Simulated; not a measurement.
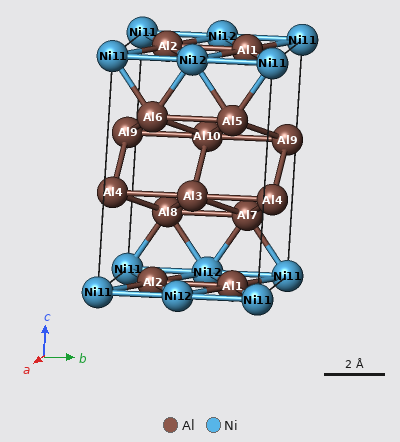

**Figure 1.** The structure as given in the input (ball-and-stick view of the cell of the calculation, seen slightly off an axis; atoms are numbered from 1 in the order of the input).

**Single-point calculation, with input and output: Al$_{5}$Ni**

System: Al$_{5}$Ni (12 atoms in the cell).
Method: DFT PBE, scalar-relativistic, plane waves, PAW, no spin polarisation.

The structure was made by a generator, so it may or may not be a known phase. Figures and captions count atoms from 1; the log counts them from 0 in places.

Input:
```yaml
crystal:
  lattice:
    - [4.3279624377, 0.0, 0.0]
    - [0.0, 0.0, -5.5609165536]
    - [-2.1639812188, 7.7370890358, 0.0]
  atoms:
    - { symbol: Al, position: [0.5, 0.75, 0.0] }
    - { symbol: Al, position: [0.5, 0.25, 0.0] }
    - { symbol: Al, position: [0.6964155559, 0.5, 0.3928311119] }
    - { symbol: Al, position: [0.6964155559, 0.0, 0.3928311119] }
    - { symbol: Al, position: [0.8685426675, 0.75, 0.737085335] }
    - { symbol: Al, position: [0.8685426675, 0.25, 0.737085335] }
    - { symbol: Al, position: [0.1314573325, 0.75, 0.262914665] }
    - { symbol: Al, position: [0.1314573325, 0.25, 0.262914665] }
    - { symbol: Al, position: [0.3035844441, 1.0, 0.6071688881] }
    - { symbol: Al, position: [0.3035844441, 0.5, 0.6071688881] }
    - { symbol: Ni, position: [0.0, 1.0, 0.0] }
    - { symbol: Ni, position: [0.0, 0.5, 0.0] }
basis:
  ecutwfc: 420
kpoints:
  mp_grid: { grid: [6, 4, 6] }
hamiltonian:
  xc: pbe
scf:
  occupations: { method: gaussian, width: 0.2 }
  lower_state_search: "off"
output:
  forces: true
  stress: true
  eigenvalues: true
```

Hardware: 1 thread of Intel Xeon @ 2.50GHz (Skylake/Cascade Lake), 189 GiB of memory available, shared host.

Launched with:
```bash
dft run input.yaml --threads 1 --pin off --max-ram 2560MiB --backend cpu --events-out ev --progress --plain --runs-dir out
```

Output:
```
Engine: dft, x86_64-unknown-linux-gnu
Pseudopotentials: kind: paw
Pseudopotential: Al, paw, valence charge 3, recommended cutoff 420 eV (normal), Al.paw
Pseudopotential: Ni, paw, valence charge 18, recommended cutoff 420 eV (normal), Ni.paw
Functional definition: PBE
  parameter kappa = 0.804
  parameter beta = 0.06672455060314922
  exchange = pbe_x(kappa = kappa, mu = beta*pi^2/3)
  correlation = pbe_c(beta = beta)
Crystal: 12 atoms, lattice volume = 186.212 Å³
Basis set: ecut = 420 eV, 3637 PW (Γ), exchange–correlation on 60×80×108 points (8 copies of the dense FFT grid, shifted against one another)
Bands: 45, of which v1, the nominal top of the filled ones, is band 33 counted from 1 (32 counted from 0)
Symmetry: 16 space group operations
Space group: Cmmm (ITA 65), of the structure as read, at distance tolerance 5.7e-5 Å
k-points: 39 of 144
Non-local potential: Al, projectors of the file, l = 0: 2, l = 1: 2, l = 2: 1
Non-local potential: Ni, projectors of the file, l = 0: 3, l = 1: 2, l = 2: 3, l = 3: 1
PAW form: soft (Blöchl's): semilocal exchange-correlation on the pseudo side does not see the compensation charge
PAW one-centre angular grid: Al, 110 points (default); XC on 64 Gauss nodes
PAW one-centre angular grid: Ni, 590 points (default); XC on 64 Gauss nodes
Initial density: superposition of atomic densities (neutral atoms: chi_scale 0, normalization atom), corrected by the library's trained network
Initial wavefunctions: pseudopotential atomic-orbital guess
Functional: x = pbe(κ = 0.804, μ = 0.2195149727645171), c = pbe(β = 0.06672455060314922)
SCF iter   1: F=—  HF=-17056.362191 eV  |F-HF|=—  |Δ(HF+E_count)|=         —  Δρ=5.26e-3  dr2=4.80e-2  ethr=1.77e-3  ⟨swp⟩=8.2  Hψ=8007  notcnv=0
preconditioner: auto → Kerker (q_TF=auto, 2.295 Å⁻¹)  [metal: Δε(μ)=0.036 eV  Ē_g=6.168 eV  σ=0.200 eV  W_gap=0.10  n_scr=40 (ndim 8)  ℏωp=19.2 eV  f_vac=0.000  D(μ)=4.73/eV (n_scr^D=30)]
SCF iter   2: F=—  HF=-17056.358778 eV  |F-HF|=—  |Δ(HF+E_count)|=   3.41e-3  Δρ=2.76e-3  dr2=1.54e-2  ethr=7.27e-5  ⟨swp⟩=1.0  Hψ=2068  notcnv=0
SCF iter   3: F=—  HF=-17056.356585 eV  |F-HF|=—  |Δ(HF+E_count)|=   2.19e-3  Δρ=7.95e-4  dr2=7.35e-4  ethr=2.34e-5  ⟨swp⟩=2.4  Hψ=2493  notcnv=0
SCF iter   4: F=—  HF=-17056.356531 eV  |F-HF|=—  |Δ(HF+E_count)|=   5.49e-5  Δρ=1.65e-4  dr2=8.66e-5  ethr=1.11e-6  ⟨swp⟩=2.2  Hψ=2414  notcnv=0
SCF iter   5: F=—  HF=-17056.357022 eV  |F-HF|=—  |Δ(HF+E_count)|=   4.91e-4  Δρ=2.02e-4  dr2=4.96e-5  ethr=1.31e-7  ⟨swp⟩=2.2  Hψ=2644  notcnv=0
SCF iter   6: F=—  HF=-17056.357015 eV  |F-HF|=—  |Δ(HF+E_count)|=   6.85e-6  Δρ=1.27e-5  dr2=3.39e-7  ethr=7.51e-8  ⟨swp⟩=2.4  Hψ=2029  notcnv=0
SCF iter   7: F=-17056.357014 eV  HF=-17056.357015 eV  |F-HF|=8.83e-8  |Δ(HF+E_count)|=   1.00e-7  Δρ=8.07e-6  dr2=9.82e-8  ethr=1.52e-10  ⟨swp⟩=10.7  Hψ=8080  notcnv=0
SCF 1 converged in 7 iterations: F = -17056.357014 eV  dr2 = 9.82e-8
  greatest PAW one-centre occupation: 1.001 electrons in one spin orbital (limit 2), on the Ni atom at site 11 (counted from 0), in its partial waves of l = 1
SCF converged after 7 iterations
Free energy (F): -17056.357014 eV
Harris-Foulkes:  -17056.357015 eV  (|F-HF|=8.83e-8)
Internal energy: -17056.261066 eV  (E = F + TS)
E sigma→0 (E₀):  -17056.309040 eV
Entropy (-TS):   -0.095949 eV (-7.996 meV/atom)
Fermi energy:    9.104130 eV
--- Per-component energies (eV) ---
  E_band       = -766.578741
  E_kinetic    = 799.119424
  E_local      = -13053.965145  (includes V_loc(G=0)·N_el)
  E_nonlocal   = 1375.754681
  E_hartree    = 5858.798118
  E_xc         = -568.543754
  E_vxc        = -510.370551  (∫ρ·V_xc dr)
  E_paw        = -7936.918778  (= ΣΔE_a)
  E_vpaw       = -1094.758011  (= ΣTr[D̂ρ^β])
  E_aug_tail   = 0.000986  (compensation charges beyond the density's cutoff)
  E_ewald      = -3530.506598
  E_smearing   = -0.095949  (= −TS)
  E_closure    = -0.000000  (closes the sum)
  Σ components = -17056.357014   (vs F -17056.357014, Δ=0.00e0)
--- Forces (eV/Å), atoms counted from 1 ---
  atom   1  Al     0.00000000     0.00000000     0.00000000
  atom   2  Al     0.00000000     0.00000000     0.00000000
  atom   3  Al    -0.00000000    -0.09606173     0.00000000
  atom   4  Al    -0.00000000    -0.09606173     0.00000000
  atom   5  Al     0.00000000     0.05526990    -0.00000000
  atom   6  Al     0.00000000     0.05526990    -0.00000000
  atom   7  Al    -0.00000000    -0.05526990    -0.00000000
  atom   8  Al    -0.00000000    -0.05526990    -0.00000000
  atom   9  Al     0.00000000     0.09606173    -0.00000000
  atom  10  Al     0.00000000     0.09606173    -0.00000000
  atom  11  Ni    -0.00000000     0.00000000    -0.00000000
  atom  12  Ni     0.00000000    -0.00000000    -0.00000000
  max |Σ_I F_I| component: 2.78e-17 eV/Å
--- Stress (GPa, compression-positive) ---
       -0.698436       0.000000       0.000000
        0.000000       0.664520      -0.000000
        0.000000      -0.000000      -0.239244
  P = ⅓ Tr σ = -0.0911 GPa (-0.911 kbar)
--- Band table (eV; the first three rows and the last of 39) ---
  k-point 0: bands = ["-94.3777", "-94.3754", "-54.8233", "-54.8204", "-54.7736", "-54.7707", "-54.7643", "-54.7305", "-1.8253", "0.6531", "0.7067", "2.7709", "2.9031", "4.4400", "5.1300", "5.1451", "5.1652", "5.2284", "5.5086", "5.7588", "5.9916", "6.3923", "6.4825", "6.7894", "6.9811", "6.9824", "7.0182", "7.2314", "7.3688", "7.5997", "8.5329", "8.5735", "9.5437", "9.9888", "10.1516", "10.4978", "11.3676", "11.3921", "11.6568", "11.6900", "11.8200", "12.0647", "12.0705", "12.2574", "12.6446"]
  k-point 1: bands = ["-94.3777", "-94.3754", "-54.8233", "-54.8204", "-54.7736", "-54.7707", "-54.7643", "-54.7305", "-1.7613", "-0.0473", "1.5282", "2.8309", "2.9564", "4.2165", "4.5150", "5.0679", "5.3717", "5.4998", "5.6965", "5.7580", "5.7967", "6.3118", "6.6843", "6.8100", "6.9855", "7.1020", "7.1767", "7.1842", "7.2314", "7.3688", "8.5308", "8.8597", "9.7604", "9.9090", "10.0925", "10.5119", "10.9696", "11.1967", "11.2372", "11.5612", "11.5745", "11.8455", "12.0781", "12.6108", "12.7740"]
  k-point 2: bands = ["-94.3777", "-94.3754", "-54.8233", "-54.8204", "-54.7736", "-54.7707", "-54.7643", "-54.7305", "-1.5800", "-0.6294", "2.4664", "2.9960", "3.1064", "3.8425", "3.9807", "4.6237", "5.3753", "5.4817", "5.5324", "5.7563", "5.9203", "6.2133", "6.5796", "6.9917", "7.1769", "7.2314", "7.3347", "7.3688", "7.5946", "7.6076", "8.5187", "8.8537", "9.0809", "9.7813", "9.8631", "10.3934", "10.5277", "10.5402", "11.2318", "11.6535", "11.9054", "12.0805", "12.0847", "13.0407", "13.1194"]
  k-point 38: bands = ["-94.3765", "-94.3765", "-54.8219", "-54.8219", "-54.7722", "-54.7722", "-54.7474", "-54.7474", "1.2865", "1.2865", "1.6242", "1.6242", "2.2580", "2.2580", "3.3246", "3.3246", "4.0556", "4.0556", "5.5956", "5.5956", "6.1067", "6.1067", "6.6710", "6.6710", "6.8460", "6.8460", "6.9368", "6.9368", "7.2975", "7.2975", "8.2252", "8.2252", "10.5537", "10.5537", "10.8312", "10.8312", "10.9825", "10.9825", "11.7596", "11.7596", "12.4903", "12.4903", "12.8797", "12.8797", "13.6002"]
```

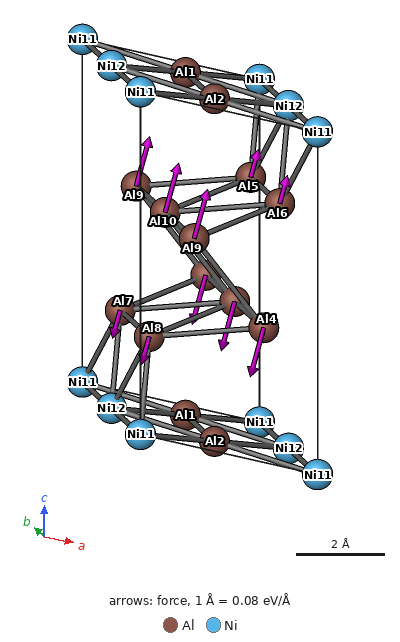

**Figure 2.** Forces on the atoms as pink arrows (ball-and-stick view of the cell of the calculation, seen slightly off an axis; atoms are numbered from 1 in the order of the input). The largest act on Al3, Al4, Al9, Al10 (0.10 eV/Å); Al5, Al6, Al7, Al8 (0.06 eV/Å). The geometry is not a stationary point of this energy.

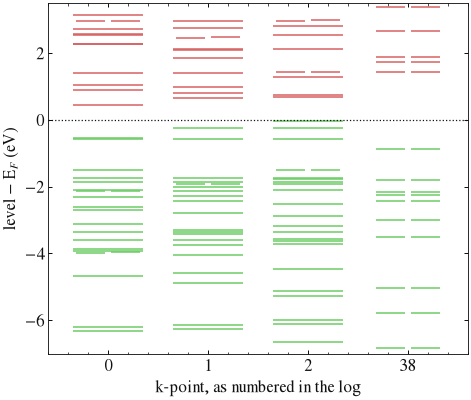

**Figure 3.** Kohn–Sham levels near the Fermi level (dotted) at the few k-points that the log prints; levels within 0.02 eV of each other stand side by side. The system is metallic on the full mesh.

Key numbers:

```csv
quantity,value
outcome,converged
space group (tolerance 0.01 Å),Cmmm (65)
electrons treated,66
free energy,−17056.3570 eV
Fermi energy,9.104 eV
gap on the k-point mesh,none (metallic)
pressure,−0.09 GPa
largest force (length of the vector),0.096 eV/Å
wall time,44 s
peak memory,0.57 GiB
```

The run has no spin polarisation, so a magnetic state may lie lower.
